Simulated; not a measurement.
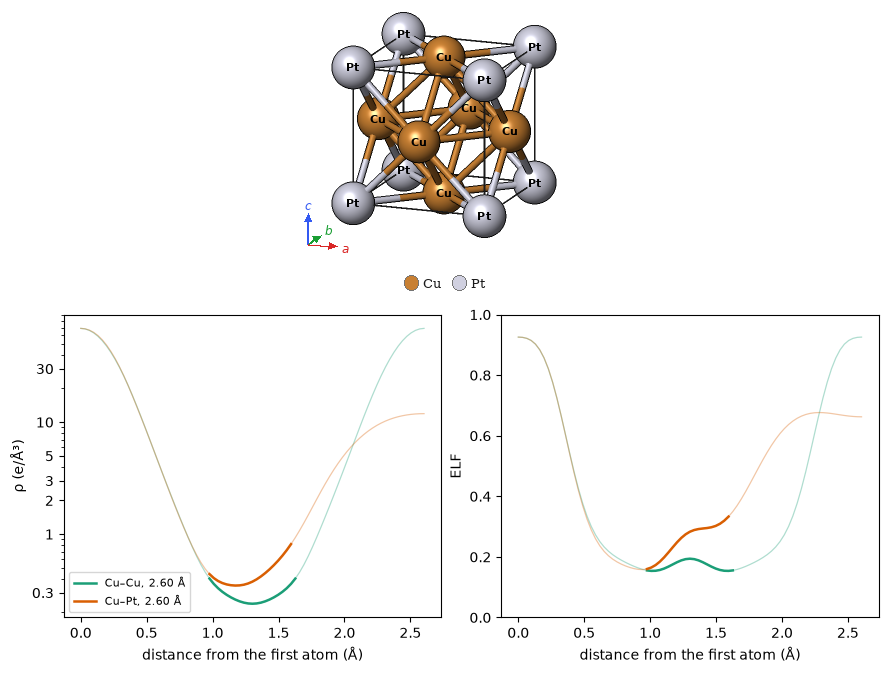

*Cu3Pt. Valence charge density (pseudo) and ELF along straight lines between neighbouring atoms. Thin, pale parts lie inside the atomic spheres. The structure is drawn too.*

Space group Pm-3m; started from the measured structure prototype, which need not be the ambient phase; computed without spin polarisation.

Level of theory: DFT, r2SCAN, plane waves, PAW.

In a PAW calculation such maps are meaningful between the atoms, not at the nuclei.

```cif
data_structure
_symmetry_space_group_name_H-M 'P 1'
_symmetry_Int_Tables_number 1
_cell_length_a 3.6820
_cell_length_b 3.6820
_cell_length_c 3.6820
_cell_angle_alpha 90.000
_cell_angle_beta 90.000
_cell_angle_gamma 90.000
_cell_volume 49.92
loop_
_atom_site_label
_atom_site_type_symbol
_atom_site_fract_x
_atom_site_fract_y
_atom_site_fract_z
_atom_site_occupancy
Cu1 Cu 0.00000 0.50000 0.50000 1
Cu2 Cu 0.50000 0.00000 0.50000 1
Cu3 Cu 0.50000 0.50000 0.00000 1
Pt1 Pt 0.00000 0.00000 0.00000 1
```

**What can be read from the curves?**

Cu–Cu (2.60 Å): ρ at the midpoint is about 0.24 e/Å³; the ELF is about 0.20 at the midpoint; no localised pair shows between them.
Cu–Pt (2.60 Å): the density is about 0.38 e/Å³ at the midpoint; the ELF is about 0.30 at the midpoint (no shared electron pair shows on this line).

The r2SCAN single point behind this (4 atoms in its input) took 8.4 s (wall time) on 2 threads (processor not recorded). Launch command: `dft run input.yaml --threads 2 --pin off --max-ram 4608MiB --backend cpu --events-out ev --progress --plain --runs-dir out`. The program was a development build.
